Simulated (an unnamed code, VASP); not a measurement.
# Te2Mo: VASP beside the unnamed code

Aim: how closely do two programs agree when they are given the same cell, functional and k mesh? The cell is taken from a series of VASP runs on this material, whose earlier steps may have relaxed, scaled or displaced it; both programs get it as it stands. Valence electrons are named where the data sets of a main pair hold unlike numbers.

Calculated with the unnamed code; plane waves, with VASP 6.6.1 beside it; band structure at LDA, DFT+U, band structure at r2SCAN, DFT+U and band structure at r2SCAN, spin-orbit coupling.

### 1. The structure

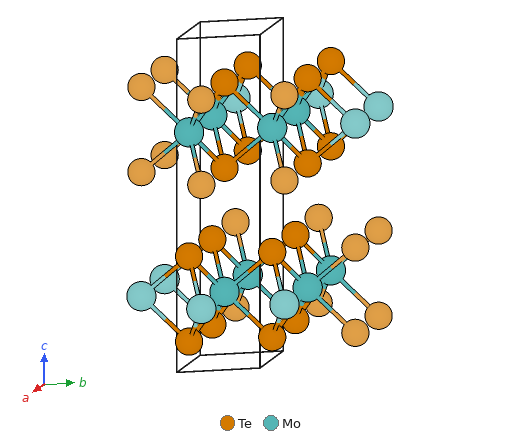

The cell as given, slightly off an axis (tellurium orange, molybdenum teal). 2×2×1 cells are drawn. Some periodic images of atoms are drawn too.

### 2. The unnamed code: band structure, LDA, DFT+U

The unnamed code runs on its default PAW (the set named soft_2) files.

The same path points are solved in both programs, so levels can be compared one by one.

Contents of input.yaml:

```yaml
crystal:
  lattice:
    - [3.5182, 0.0, 0.0]
    - [-1.7591, 3.0468505756, 0.0]
    - [0.0, 0.0, 13.9736]
  atoms:
    - { symbol: Te, position: [0.6666666667, 0.3333333333, 0.3777982746] }
    - { symbol: Te, position: [0.3333333333, 0.6666666667, 0.8777982746] }
    - { symbol: Te, position: [0.6666666667, 0.3333333333, 0.1222017254] }
    - { symbol: Te, position: [0.3333333333, 0.6666666667, 0.6222017254] }
    - { symbol: Mo, position: [0.6666666667, 0.3333333333, 0.75] }
    - { symbol: Mo, position: [0.3333333333, 0.6666666667, 0.25] }
hamiltonian:
  xc: lda
  pseudopotentials: { kind: paw }
  hubbard: { sites: [{ species: Mo, l: d, u_eff: 4.38 }] }
kpoints:
  mp_grid: { grid: [8, 8, 2] }
  band_path:
    path:
      - [0.0, 0.0, 0.0]
      - [0.14286, 0.0, 0.0]
      - [0.28571, 0.0, 0.0]
      - [0.5, 0.0, 0.0]
      - [0.47619, 0.04762, 0.0]
      - [0.40476, 0.19048, 0.0]
      - [0.35714, 0.28571, 0.0]
      - [0.28571, 0.28571, 0.0]
      - [0.19048, 0.19048, 0.0]
      - [0.04762, 0.04762, 0.0]
      - [0.0, 0.0, 0.0]
      - [0.0, 0.0, 0.14286]
      - [0.0, 0.0, 0.35714]
      - [0.0, 0.0, 0.5]
      - [0.14286, 0.0, 0.5]
      - [0.28571, 0.0, 0.5]
      - [0.5, 0.0, 0.5]
      - [0.47619, 0.04762, 0.5]
      - [0.40476, 0.19048, 0.5]
      - [0.35714, 0.28571, 0.5]
      - [0.33333, 0.33333, 0.5]
      - [0.19048, 0.19048, 0.5]
      - [0.09524, 0.09524, 0.5]
      - [0.5, 0.0, 0.5]
      - [0.5, 0.0, 0.35714]
      - [0.5, 0.0, 0.14286]
      - [0.5, 0.0, 0.0]
      - [0.33333, 0.33333, 0.14286]
      - [0.33333, 0.33333, 0.28571]
      - [0.33333, 0.33333, 0.5]
    npoints: 1
scf:
  occupations: { method: gaussian, width: 0.03 }
  n_extra_bands: 9
output:
  forces: true
  stress: true
  eigenvalues: true
  write_density: true
  write_potential: true
  elf: true
  volumetric_format: npy
```

Run with:

```bash
$ dft run input.yaml --threads 4 --pin off --max-ram 9216MiB --backend cpu --events-out ev --progress --plain --runs-dir out
```

Numbers of over 12 decimals in the logs are rounded to 6 here.

The log of the run:

```text
Te: projections on atomic orbitals take those of the free atom [Kr] 4d10 5s2 5p4, of charge +0.00 (hamiltonian.pseudopotentials.projection_atoms); the dataset's partial waves leave at most 7.8e-6 of an orbital's norm unspanned inside its sphere
Mo: projections on atomic orbitals take those of the free atom [Ar 3d10] 4s2 4p6 4d5 5s1, of charge +0.00 (hamiltonian.pseudopotentials.projection_atoms); the dataset's partial waves leave at most 6.0e-6 of an orbital's norm unspanned inside its sphere
scf.n_extra_bands = 9 over 46 filled bands (N_el = 92.0): the run solves 55 bands
Engine: dft, aarch64-unknown-linux-gnu
Pseudopotentials: kind: paw
Pseudopotential: Te, paw, valence charge 16, recommended cutoff 420 eV (normal), Te.paw
Pseudopotential: Mo, paw, valence charge 14, recommended cutoff 420 eV (normal), Mo.paw
Functional definition: SPW92
  exchange = slater_x
  correlation = pw_c
Crystal: 6 atoms, lattice volume = 149.789 Å³
Basis set: ecut = 420 eV, 2909 PW (Γ)
Bands: 55, of which v1, the nominal top of the filled ones, is band 46 counted from 1 (45 counted from 0)
Symmetry: 24 space group operations
Space group: P63/mmc (ITA 194), of the structure as read, at distance tolerance 5.3e-5 Å
k-points: 20 of 128
Non-local potential: Te, projectors of the file, l = 0: 2, l = 1: 2, l = 2: 2, l = 3: 2
Non-local potential: Mo, projectors of the file, l = 0: 3, l = 1: 2, l = 2: 2, l = 3: 1
PAW form: soft (Blöchl's): semilocal exchange-correlation on the pseudo side does not see the compensation charge
PAW frozen core: Te, regenerated for the run's functional, and the local potential with it (the file was generated under x = pbe(κ = 0.804, μ = 0.219515), c = pbe(β = 0.066725))
PAW frozen core: Mo, regenerated for the run's functional, and the local potential with it (the file was generated under x = pbe(κ = 0.804, μ = 0.219515), c = pbe(β = 0.066725))
PAW one-centre angular grid: Te, 590 points (default); XC on 64 Gauss nodes
PAW one-centre angular grid: Mo, 590 points (default); XC on 64 Gauss nodes
Initial density: superposition of atomic densities (chi_scale 0.1, normalization cell, long waves of neutral atoms under a Hubbard term (reshape's long-wave potential 0.01 eV rms, cloud 2.92 Å wide))
Initial wavefunctions: pseudopotential atomic-orbital guess
Functional: x = slater, c = lda
SCF iter   1: F=—  HF=-36987.000324 eV  |F-HF|=—  |Δ(HF+E_count)|=         —  Δρ=5.65e-2  dr2=6.76e0  ethr=3.10e-3  ⟨swp⟩=7.9  Hψ=4290  notcnv=0
preconditioner: auto → Resta (q_TF=auto, 2.515 Å⁻¹)  ε∞=6.7  [insulator: Δε(μ)=0.797 eV  Ē_g=7.639 eV  σ=0.030 eV  W_gap=1.00  n_scr=52 (ndim 8)  ℏωp=18.2 eV  f_vac=0.009  D(μ)=0.00/eV (n_scr^D=0)  ε∞_Penn≈6.7]
SCF iter   2: F=—  HF=-36985.684996 eV  |F-HF|=—  |Δ(HF+E_count)|=    1.32e0  Δρ=2.08e-2  dr2=2.41e0  ethr=3.10e-3  ⟨swp⟩=3.0  Hψ=2026  notcnv=0  defer=41
SCF iter   3: F=—  HF=-36985.507987 eV  |F-HF|=—  |Δ(HF+E_count)|=   1.77e-1  Δρ=1.27e-2  dr2=5.31e-1  ethr=2.62e-3  ⟨swp⟩=2.1  Hψ=1287  notcnv=0  defer=41
SCF iter   4: F=—  HF=-36985.406585 eV  |F-HF|=—  |Δ(HF+E_count)|=   1.01e-1  Δρ=1.94e-3  dr2=9.23e-3  ethr=5.78e-4  ⟨swp⟩=2.8  Hψ=1598  notcnv=0  defer=41
SCF iter   5: F=—  HF=-36985.406896 eV  |F-HF|=—  |Δ(HF+E_count)|=   3.11e-4  Δρ=7.55e-4  dr2=1.46e-3  ethr=1.00e-5  ⟨swp⟩=1.9  Hψ=1369  notcnv=0  defer=41
SCF iter   6: F=—  HF=-36985.406776 eV  |F-HF|=—  |Δ(HF+E_count)|=   1.20e-4  Δρ=2.30e-4  dr2=2.86e-4  ethr=1.58e-6  ⟨swp⟩=2.0  Hψ=1411  notcnv=0  defer=41
SCF iter   7: F=—  HF=-36985.406759 eV  |F-HF|=—  |Δ(HF+E_count)|=   1.66e-5  Δρ=5.64e-5  dr2=1.43e-5  ethr=3.11e-7  ⟨swp⟩=2.0  Hψ=1298  notcnv=0  defer=41
SCF iter   8: F=—  HF=-36985.406750 eV  |F-HF|=—  |Δ(HF+E_count)|=   9.68e-6  Δρ=1.52e-5  dr2=7.33e-7  ethr=1.55e-8  ⟨swp⟩=1.9  Hψ=1179  notcnv=0  defer=41
SCF iter   9: F=-36985.406750 eV  HF=-36985.406750 eV  |F-HF|=1.72e-9  |Δ(HF+E_count)|=   1.02e-7  Δρ=2.17e-6  dr2=9.29e-9  ethr=1.09e-10  ⟨swp⟩=16.7  Hψ=7784  notcnv=0
SCF 1 converged in 9 iterations: F = -36985.406750 eV  dr2 = 9.29e-9
  greatest PAW one-centre occupation: 0.999 electrons in one spin orbital (limit 2), on the Te atom at site 3 (counted from 0), in its partial waves of l = 2
NSCF: frozen V_eff on 30 k-points
SCF converged after 9 iterations
Free energy (F): -36985.406750 eV
Harris-Foulkes:  -36985.406750 eV  (|F-HF|=1.72e-9)
Internal energy: -36985.406750 eV  (E = F + TS)
E sigma→0 (E₀):  -36985.406750 eV
Fermi energy:    12.449416 eV
--- Per-component energies (eV) ---
  E_band       = -1168.371463
  E_kinetic    = 1616.713394
  E_local      = -7538.417595  (includes V_loc(G=0)·N_el)
  E_nonlocal   = -919.911180
  E_hartree    = 4192.299864
  E_xc         = -862.689880
  E_vxc        = -880.032737  (∫ρ·V_xc dr)
  E_hubbard    = 10.792213  (on-site DFT+U / exact-exchange correction)
  E_vhub       = -2.742238  (the Hubbard potential's part of the band-sum identity)
  E_paw        = -24221.534785  (= ΣΔE_a)
  E_vpaw       = -1828.581625  (= ΣTr[D̂ρ^β])
  E_aug_tail   = -0.000657  (compensation charges beyond the density's cutoff)
  E_ewald      = -9266.318401
  E_core_change = 3.660277  (= ΣΔE_core)
  E_smearing   = -0.000000  (= −TS)
  E_closure    = 0.000000  (closes the sum)
  Σ components = -36985.406750   (vs F -36985.406750, Δ=0.00e0)
--- Forces (eV/Å), atoms counted from 1 ---
  atom   1  Te    -0.00000000    -0.00000000    -0.14044168
  atom   2  Te    -0.00000000     0.00000000    -0.14044168
  atom   3  Te     0.00000000    -0.00000000     0.14044168
  atom   4  Te    -0.00000000     0.00000000     0.14044168
  atom   5  Mo     0.00000000    -0.00000000     0.00000000
  atom   6  Mo    -0.00000000     0.00000000     0.00000000
  max |Σ_I F_I| component: 1.16e-17 eV/Å
--- Stress (GPa, compression-positive) ---
       -2.877528      -0.000000       0.000000
        0.000000      -2.877528       0.000000
        0.000000       0.000000      -2.010242
  P = ⅓ Tr σ = -2.5884 GPa (-25.884 kbar)
--- Band table (eV; the first three rows and the last of 20) ---
  k-point 0: bands = [... 42 lower, 11.0799, 11.0799, 11.8358, 12.0041, 15.0353, 15.0353, 15.1565, 15.1565, ... 5 higher]
  k-point 1: bands = [... 42 lower, 11.0631, 11.0631, 11.9597, 11.9597, 15.0703, 15.0703, 15.0703, 15.0703, ... 5 higher]
  k-point 2: bands = [... 42 lower, 10.9475, 11.0223, 11.7621, 12.0418, 14.3614, 14.4539, 14.4880, 14.5173, ... 5 higher]
  k-point 19: bands = [... 42 lower, 10.2200, 10.2200, 11.7229, 11.7229, 13.0139, 13.0139, 13.9075, 13.9075, ... 5 higher]
Occupation matrices written to <dir>
```

It took 4.9 s on 4 threads of Arm Neoverse V2, shared host; peak memory 0.67 GiB; 19 s of CPU time.

(Part 1 of 4 ends here.)

[Lines on the potential files, build, host, timing and source positions are cut from VASP's logs without a mark.]

[Logs are printed without paths, hosts, clocks, repeated set-up lines and the standing remarks that a program may print on its own settings, such as how far it seeks lower states.]

[Hosts, paths, dates, database ids (printed as entryN), source tags and the programs' standing remarks are cut or masked in the printed files.]
